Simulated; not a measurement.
# Single-point calculation, with input and output: Ca₃SbN (part 1 of 2)

The run: single-point calculation of Ca₃SbN (P4/mmm, 5 atoms in the cell). Method and program: DFT, HSE06, plane waves, PAW, no spin polarisation (unnamed code).

The structure derives from an entry of the Crystallography Open Database. The geometry comes from this level: r2SCAN (a point of a series of strains). It belongs to a series of runs on one base structure; here: uniaxial_x strain +3.8%. Figures and captions count atoms from 1; the log counts them from 0 in places.

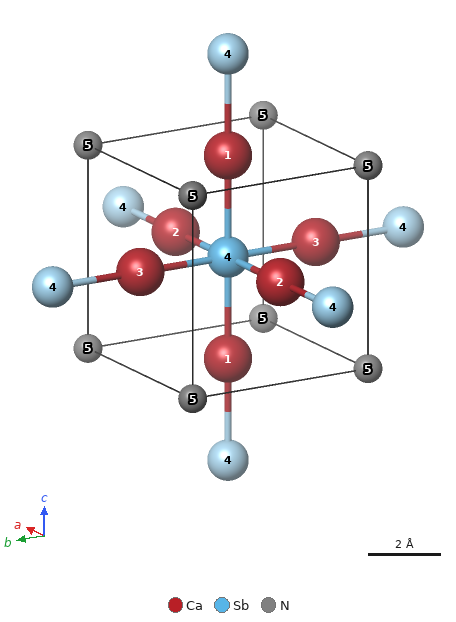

**Figure 1.** The input geometry (ball-and-stick view of the cell of the calculation, set on other vectors, seen at an oblique angle; neighbours outside the cell are drawn fainter; atoms are numbered from 1 in the order of the input). An atom can appear more than once, as a periodic image.

The input
```yaml
crystal:
  lattice:
    - [5.9441405286, 0.0, 0.0]
    - [0.0, 5.7248777122, 0.0]
    - [0.0, 0.0, 5.7248777122]
  atoms:
    - { symbol: Ca, position: [0.0, 0.5, 0.5] }
    - { symbol: Ca, position: [0.5, 0.0, 0.5] }
    - { symbol: Ca, position: [0.5, 0.5, 0.0] }
    - { symbol: Sb, position: [0.5, 0.5, 0.5] }
    - { symbol: "N", position: [0.0, 0.0, 0.0] }
kpoints:
  mp_grid: { grid: [4, 4, 4] }
  band_path:
    path:
      - [0.0, 0.0, 0.0]
      - [0.0, 0.5, 0.0]
      - [0.5, 0.5, 0.0]
      - [0.5, 0.5, 0.5]
      - [-0.054688, 0.0, 0.0]
    npoints: 1
hamiltonian:
  xc: hse06
scf:
  occupations: { method: fermi_dirac, width: 0.02 }
  n_extra_bands: 5
output:
  forces: true
  stress: true
  eigenvalues: true
  write_density: true
  write_potential: true
  elf: true
  volumetric_format: npy
```

Run on 4 threads of Arm Neoverse V1, 24 GiB of memory available, shared host.

Launch command:
```bash
dft run input.yaml --threads 4 --pin off --max-ram 4608MiB --backend cpu --events-out ev --progress --plain --runs-dir out
```

Output
```
Warning: output.stress: scf.convergence.dr2_threshold = 1e-7 eV (the SCF's general default) is looser than the 5e-10 eV advised for a printed stress (1e-10 eV for each atom of the cell: 5). What an SCF threshold leaves in a stress goes as its square root, and in the free energy as the threshold itself, and one threshold admits the most on a small cell: of the crystals measured, under no hybrid functional and no lock of the moments, on runs that ended without the residual-converged pass, on stresses that held no estimate of that error, the worst erred by over 100 MPa in a component at 1e-7 eV an atom and by under 5 at 1e-10. Set scf.convergence.dr2_threshold to 5e-10 eV or tighter. The threshold is an SCF's pass mark: one that does not reach it within its budget of iterations ends unconverged, or closes short of it on a stop that the run arms, and scf.convergence.dr2_threshold's page says what that costs each kind of run
Warning: output.stress: scf.exx.energy_threshold = 1e-6 eV is looser than the 5e-8 eV advised for a stress under a hybrid functional (1e-8 eV for each atom of the cell: 5). Every SCF of the exchange loop can meet its threshold on dr2 while the loop round them stops early: no threshold on dr2 bounds what that leaves in the stress. Set scf.exx.energy_threshold to 5e-8 eV or tighter. The threshold is the loop's pass mark: a loop that does not reach it within its budget of cycles ends unconverged, and scf.exx.energy_threshold's page has the law
scf.n_extra_bands = 5 over 25 filled bands (N_el = 50.0): the run solves 30 bands
Engine: dft, aarch64-unknown-linux-gnu
Pseudopotentials: kind: paw
Pseudopotential: Ca, paw, valence charge 10, recommended cutoff 420 eV (normal), Ca.paw
Pseudopotential: Sb, paw, valence charge 15, recommended cutoff 420 eV (normal), Sb.paw
Pseudopotential: N, paw, valence charge 5, recommended cutoff 420 eV (normal), N.paw
Functional definition: HSE06
  parameter a = 0.25
  parameter omega = 0.11/bohr
  exchange = pbe_x - a*pbe_x_sr(omega) + a*exact_x_sr(omega)
  correlation = pbe_c
Crystal: 5 atoms, lattice volume = 194.815 Å³
Basis set: ecut = 420 eV, 3839 PW (Γ), exchange–correlation on 80×80×80 points (8 copies of the dense FFT grid, shifted against one another)
Bands: 30, of which v1, the nominal top of the filled ones, is band 25 counted from 1 (24 counted from 0)
Symmetry: 16 space group operations
Space group: P4/mmm (ITA 123), of the structure as read, at distance tolerance 5.8e-5 Å
k-points: 18 of 64
Non-local potential: Ca, projectors of the file, l = 0: 3, l = 1: 2, l = 2: 2
Non-local potential: Sb, projectors of the file, l = 0: 2, l = 1: 2, l = 2: 2, l = 3: 2
Non-local potential: N, projectors of the file, l = 0: 2, l = 1: 2, l = 2: 1
PAW form: soft (Blöchl's): semilocal exchange-correlation on the pseudo side does not see the compensation charge
PAW frozen core: Ca, regenerated for the run's functional, and the local potential with it (the file was generated under x = pbe(κ = 0.804, μ = 0.2195149727645171), c = pbe(β = 0.06672455060314922))
PAW frozen core: Sb, regenerated for the run's functional, and the local potential with it (the file was generated under x = pbe(κ = 0.804, μ = 0.2195149727645171), c = pbe(β = 0.06672455060314922))
PAW frozen core: N, regenerated for the run's functional, and the local potential with it (the file was generated under x = pbe(κ = 0.804, μ = 0.2195149727645171), c = pbe(β = 0.06672455060314922))
PAW one-centre angular grid: Ca, 110 points (default); XC on 64 Gauss nodes
PAW one-centre angular grid: Sb, 590 points (default); XC on 64 Gauss nodes
PAW one-centre angular grid: N, 110 points (default); XC on 64 Gauss nodes
Initial density: superposition of atomic densities (neutral atoms: chi_scale 0, normalization atom), corrected by the library's trained network
Initial wavefunctions: pseudopotential atomic-orbital guess
Functional: x = pbe(κ = 0.804, μ = 0.2195149727645171), c = pbe(β = 0.06672455060314922), warm-up for x = pbe(κ = 0.804, μ = 0.2195149727645171) + 0.25 (exact − pbe) at short range (hse, ω = 0.20786987370883472 Å⁻¹), c = pbe(β = 0.06672455060314922); HSE06 as pw.x's `hse` composes it (authors' and Libxc's form: `xc: wpbeh`)
SCF iter   1: F=—  HF=-12316.088582 eV  |F-HF|=—  |Δ(HF+E_count)|=         —  Δρ=3.22e-3  dr2=5.37e-2  ethr=1.77e-3  ⟨swp⟩=17.1  Hψ=3001  notcnv=3
preconditioner: auto → none  [insulator: Δε(μ)=0.232 eV  Ē_g=4.096 eV  σ=0.020 eV  W_gap=0.63  n_scr=28 (ndim 8)  ℏωp=9.9 eV  f_vac=0.000  D(μ)=1.03/eV (n_scr^D=0)]
iter 2 solved again at ethr=1.05e-5 eV; its pass at ethr=1.07e-4 eV (dr2=5.23e-3 eV) is discarded
SCF iter   2: F=—  HF=-12316.081151 eV  |F-HF|=—  |Δ(HF+E_count)|=   7.43e-3  Δρ=1.52e-3  dr2=5.36e-3  ethr=1.05e-5  ⟨swp⟩=5.8  Hψ=3048  notcnv=1  defer=29
SCF iter   3: F=—  HF=-12316.080975 eV  |F-HF|=—  |Δ(HF+E_count)|=   1.76e-4  Δρ=5.23e-4  dr2=4.31e-4  ethr=1.05e-5  ⟨swp⟩=4.8  Hψ=1187  notcnv=0  defer=18
SCF iter   4: F=—  HF=-12316.081334 eV  |F-HF|=—  |Δ(HF+E_count)|=   3.58e-4  Δρ=2.30e-4  dr2=2.14e-4  ethr=8.62e-7  ⟨swp⟩=6.6  Hψ=1535  notcnv=0  defer=6
SCF iter   5: F=—  HF=-12316.081319 eV  |F-HF|=—  |Δ(HF+E_count)|=   1.43e-5  Δρ=8.68e-5  dr2=3.39e-5  ethr=4.28e-7  ⟨swp⟩=3.4  Hψ=1136  notcnv=0  defer=5
SCF iter   6: F=—  HF=-12316.081321 eV  |F-HF|=—  |Δ(HF+E_count)|=   2.19e-6  Δρ=4.02e-5  dr2=6.79e-6  ethr=6.77e-8  ⟨swp⟩=5.5  Hψ=1202  notcnv=0  defer=5
SCF iter   7: F=—  HF=-12316.081322 eV  |F-HF|=—  |Δ(HF+E_count)|=   6.92e-8  Δρ=2.65e-5  dr2=2.91e-6  ethr=1.36e-8  ⟨swp⟩=3.9  Hψ=1068  notcnv=0  defer=4
SCF iter   8: F=—  HF=-12316.081321 eV  |F-HF|=—  |Δ(HF+E_count)|=   1.80e-7  Δρ=2.94e-6  dr2=2.74e-8  ethr=5.82e-9  ⟨swp⟩=4.8  Hψ=1107  notcnv=0  defer=4
SCF iter   9: F=—  HF=-12316.081321 eV  |F-HF|=—  |Δ(HF+E_count)|=   3.93e-8  Δρ=1.31e-6  dr2=3.28e-9  ethr=5.49e-11  ⟨swp⟩=6.7  Hψ=1920  notcnv=0  defer=2
SCF iter  10: F=-12316.081321 eV  HF=-12316.081321 eV  |F-HF|=3.37e-10  |Δ(HF+E_count)|=  3.27e-11  Δρ=4.07e-7  dr2=4.30e-10  ethr=6.57e-12  ⟨swp⟩=4.5  Hψ=1100  notcnv=0  defer=1
SCF 1 converged in 10 iterations: F = -12316.081321 eV  dr2 = 4.30e-10
  greatest PAW one-centre occupation: 0.995 electrons in one spin orbital (limit 2), on the Ca atom at site 2 (counted from 0), in its partial waves of l = 0
Initial density: handed on by an earlier stage of this run
Initial wavefunctions: those handed on with the density
Functional: x = pbe(κ = 0.804, μ = 0.2195149727645171) + 0.25 (exact − pbe) at short range (hse, ω = 0.20786987370883472 Å⁻¹), c = pbe(β = 0.06672455060314922); HSE06 as pw.x's `hse` composes it (authors' and Libxc's form: `xc: wpbeh`)
Exchange kernel: α = 0.2500, screened, ω = 0.2079 Å⁻¹, Wigner–Seitz truncation, v(0) = 1046.6690 eV·Å³, q-mesh 4×4×4, nearest image of the exchange supercell L = 22.90 Å, pair-density grid 30×30×30, without the augmentation charges, whose exchange is taken in its separable form by FFT convolution over the k-point mesh (sized by the pseudopotential files, 40×40×40 at the most), smooth part of the exact exchange by density-matrix convolution
Frozen-core exchange: fock
iter 1 solved again at ethr=6.12e-4 eV; its pass at ethr=1.00e-1 eV (dr2=3.06e-1 eV) is discarded
SCF iter   1: F=—  HF=-12321.932428 eV  |F-HF|=—  |Δ(HF+E_count)|=         —  Δρ=7.45e-3  dr2=4.28e-1  ethr=6.12e-4  ⟨swp⟩=6.1  Hψ=2667  notcnv=0
preconditioner: auto → none  [insulator: Δε(μ)=0.619 eV  Ē_g=3.850 eV  σ=0.020 eV  W_gap=0.66  n_scr=28 (ndim 8)  ℏωp=9.2 eV  f_vac=0.000  D(μ)=1.04/eV (n_scr^D=0)]
SCF iter   2: F=—  HF=-12322.311027 eV  |F-HF|=—  |Δ(HF+E_count)|=   3.79e-1  Δρ=3.52e-2  dr2=5.20e0  ethr=6.12e-4  ⟨swp⟩=6.7  Hψ=1561  notcnv=0  defer=1  recentre
SCF iter   3: F=—  HF=-12321.884579 eV  |F-HF|=—  |Δ(HF+E_count)|=   4.26e-1  Δρ=3.95e-3  dr2=1.54e-1  ethr=6.12e-4  ⟨swp⟩=6.1  Hψ=1511  notcnv=0
SCF iter   4: F=—  HF=-12321.865131 eV  |F-HF|=—  |Δ(HF+E_count)|=   1.94e-2  Δρ=1.71e-3  dr2=1.06e-2  ethr=2.29e-4  ⟨swp⟩=3.9  Hψ=1178  notcnv=0  defer=1
SCF iter   5: F=—  HF=-12321.889444 eV  |F-HF|=—  |Δ(HF+E_count)|=   2.43e-2  Δρ=6.07e-4  dr2=8.38e-4  ethr=1.44e-5  ⟨swp⟩=6.1  Hψ=1800  notcnv=0  defer=10
SCF iter   6: F=—  HF=-12321.889289 eV  |F-HF|=—  |Δ(HF+E_count)|=   1.54e-4  Δρ=2.74e-4  dr2=3.04e-4  ethr=1.32e-6  ⟨swp⟩=3.6  Hψ=1251  notcnv=0
SCF iter   7: F=—  HF=-12321.889903 eV  |F-HF|=—  |Δ(HF+E_count)|=   6.14e-4  Δρ=3.23e-4  dr2=2.79e-4  ethr=4.55e-7  ⟨swp⟩=5.8  Hψ=1533  notcnv=0
SCF iter   8: F=-12321.889831 eV  HF=-12321.889852 eV  |F-HF|=2.09e-5  |Δ(HF+E_count)|=   5.14e-5  Δρ=6.49e-5  dr2=2.90e-5  ethr=4.55e-7  ⟨swp⟩=3.3  Hψ=1025  notcnv=0
SCF 2 stopped early in 8 iterations: F = -12321.889831 eV  dr2 = 2.90e-5
  greatest PAW one-centre occupation: 0.996 electrons in one spin orbital (limit 2), on the Ca atom at site 2 (counted from 0), in its partial waves of l = 0
hybrid outer 1: dexx = +3.404e-2 eV, tail = 1.32e-4 eV
Exchange kernel: α = 0.2500, screened, ω = 0.2079 Å⁻¹, Wigner–Seitz truncation, v(0) = 1046.6690 eV·Å³, q-mesh 4×4×4, nearest image of the exchange supercell L = 22.90 Å, pair-density grid 30×30×30, without the augmentation charges, whose exchange is taken in its separable form by FFT convolution over the k-point mesh (sized by the pseudopotential files, 40×40×40 at the most), smooth part of the exact exchange by density-matrix convolution
Frozen-core exchange: fock
SCF iter   1: F=—  HF=-12321.889930 eV  |F-HF|=—  |Δ(HF+E_count)|=         —  Δρ=1.79e-4  dr2=7.03e-5  ethr=1.32e-6  ⟨swp⟩=7.8  Hψ=1408  notcnv=0
preconditioner: auto → none  [insulator: Δε(μ)=0.448 eV  Ē_g=3.729 eV  σ=0.020 eV  W_gap=0.57  n_scr=28 (ndim 8)  ℏωp=9.2 eV  f_vac=0.000  D(μ)=1.02/eV (n_scr^D=0)]
SCF iter   2: F=—  HF=-12321.889921 eV  |F-HF|=—  |Δ(HF+E_count)|=   9.25e-6  Δρ=2.04e-5  dr2=7.91e-6  ethr=1.24e-7  ⟨swp⟩=3.8  Hψ=1073  notcnv=0
SCF iter   3: F=—  HF=-12321.889940 eV  |F-HF|=—  |Δ(HF+E_count)|=   1.86e-5  Δρ=1.16e-4  dr2=2.41e-5  ethr=5.25e-10  ⟨swp⟩=6.8  Hψ=2020  notcnv=0  defer=4
SCF iter   4: F=—  HF=-12321.889945 eV  |F-HF|=—  |Δ(HF+E_count)|=   5.26e-6  Δρ=1.15e-4  dr2=1.80e-5  ethr=5.25e-10  ⟨swp⟩=7.0  Hψ=1454  notcnv=0  defer=5
SCF iter   5: F=—  HF=-12321.889948 eV  |F-HF|=—  |Δ(HF+E_count)|=   3.01e-6  Δρ=4.01e-5  dr2=6.06e-6  ethr=5.25e-10  ⟨swp⟩=7.7  Hψ=1678  notcnv=0  defer=4
SCF iter   6: F=—  HF=-12321.889947 eV  |F-HF|=—  |Δ(HF+E_count)|=   1.01e-6  Δρ=1.18e-5  dr2=1.44e-6  ethr=5.25e-10  ⟨swp⟩=6.5  Hψ=1472  notcnv=0  defer=6
SCF iter   7: F=—  HF=-12321.889949 eV  |F-HF|=—  |Δ(HF+E_count)|=   2.41e-6  Δρ=7.96e-6  dr2=5.82e-7  ethr=3.70e-10  ⟨swp⟩=7.3  Hψ=1530  notcnv=0  defer=6
SCF iter   8: F=—  HF=-12321.889950 eV  |F-HF|=—  |Δ(HF+E_count)|=   2.42e-7  Δρ=3.55e-6  dr2=5.90e-8  ethr=3.70e-10  ⟨swp⟩=6.2  Hψ=1302  notcnv=0  defer=11
SCF iter   9: F=-12321.889950 eV  HF=-12321.889950 eV  |F-HF|=2.20e-10  |Δ(HF+E_count)|=   1.07e-9  Δρ=3.20e-7  dr2=3.38e-10  ethr=9.45e-11  ⟨swp⟩=6.0  Hψ=1339  notcnv=0  defer=14
SCF 3 converged in 9 iterations: F = -12321.889950 eV  dr2 = 3.38e-10
  Residual-converged pass: ⟨swp⟩=3.9  Hψ=1292  notcnv=0  max |occ|·‖R‖ = 2.4e-6 eV (tolerance 2.4e-6 eV)  dr2=3.82e-10  dr2_onsite=6.66e-11  max |Δocc| = 6.7e-11
hybrid outer 2: dexx = +9.288e-5 eV, tail = 1.90e-7 eV, Δε = 1.29e-2 eV (about 6.66e-4 eV left of the loop's levels)
Exchange kernel: α = 0.2500, screened, ω = 0.2079 Å⁻¹, Wigner–Seitz truncation, v(0) = 1046.6690 eV·Å³, q-mesh 4×4×4, nearest image of the exchange supercell L = 22.90 Å, pair-density grid 30×30×30, without the augmentation charges, whose exchange is taken in its separable form by FFT convolution over the k-point mesh (sized by the pseudopotential files, 40×40×40 at the most), smooth part of the exact exchange by density-matrix convolution
Frozen-core exchange: fock
SCF iter   1: F=—  HF=-12321.889949 eV  |F-HF|=—  |Δ(HF+E_count)|=         —  Δρ=5.21e-6  dr2=4.39e-8  ethr=1.50e-9  ⟨swp⟩=11.1  Hψ=1577  notcnv=0
preconditioner: auto → Kerker (q_TF=auto, 2.175 Å⁻¹)  [metal: Δε(μ)=0.023 eV  Ē_g=3.727 eV  σ=0.020 eV  W_gap=0.26  n_scr=28 (ndim 8)  ℏωp=9.2 eV  f_vac=0.000  D(μ)=0.97/eV (n_scr^D=0)]
SCF iter   2: F=—  HF=-12321.889949 eV  |F-HF|=—  |Δ(HF+E_count)|=   2.91e-8  Δρ=7.40e-6  dr2=5.97e-8  ethr=4.74e-11  ⟨swp⟩=6.7  Hψ=1330  notcnv=0  defer=12
SCF iter   3: F=—  HF=-12321.889949 eV  |F-HF|=—  |Δ(HF+E_count)|=   6.67e-9  Δρ=7.28e-6  dr2=5.44e-8  ethr=4.74e-11  ⟨swp⟩=5.4  Hψ=1164  notcnv=0  defer=13
SCF iter   4: F=-12321.889949 eV  HF=-12321.889949 eV  |F-HF|=6.62e-9  |Δ(HF+E_count)|=   1.82e-8  Δρ=1.70e-6  dr2=1.07e-8  ethr=4.74e-11  ⟨swp⟩=6.2  Hψ=1311  notcnv=0  defer=11
SCF 4 converged in 4 iterations: F = -12321.889949 eV  dr2 = 1.07e-8
  Residual-converged pass: ⟨swp⟩=3.8  Hψ=1140  notcnv=0  max |occ|·‖R‖ = 2.3e-6 eV (tolerance 2.4e-6 eV)  dr2=1.06e-8  dr2_onsite=1.19e-10  max |Δocc| = 1.4e-10
```

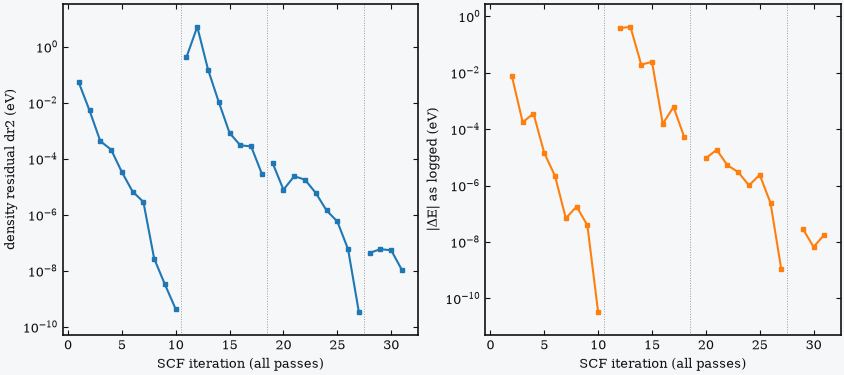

**Figure 2.** Convergence of the self-consistent field: density residual dr2 and size of the energy change against the SCF iteration. The run starts with a semilocal functional; after that each stretch between dotted lines is one SCF of the hybrid functional between two exact rebuilds of the exchange operator by the outer loop. Early passes are stopped at a loose threshold. The passes take 10, 8, 9 and 4 iterations.

Cost: the HSE06 single point behind this (5 atoms in its input) took 2.1 min of wall time on 4 threads of Arm Neoverse V1. The machine was shared with other jobs. The unnamed code was a development build.
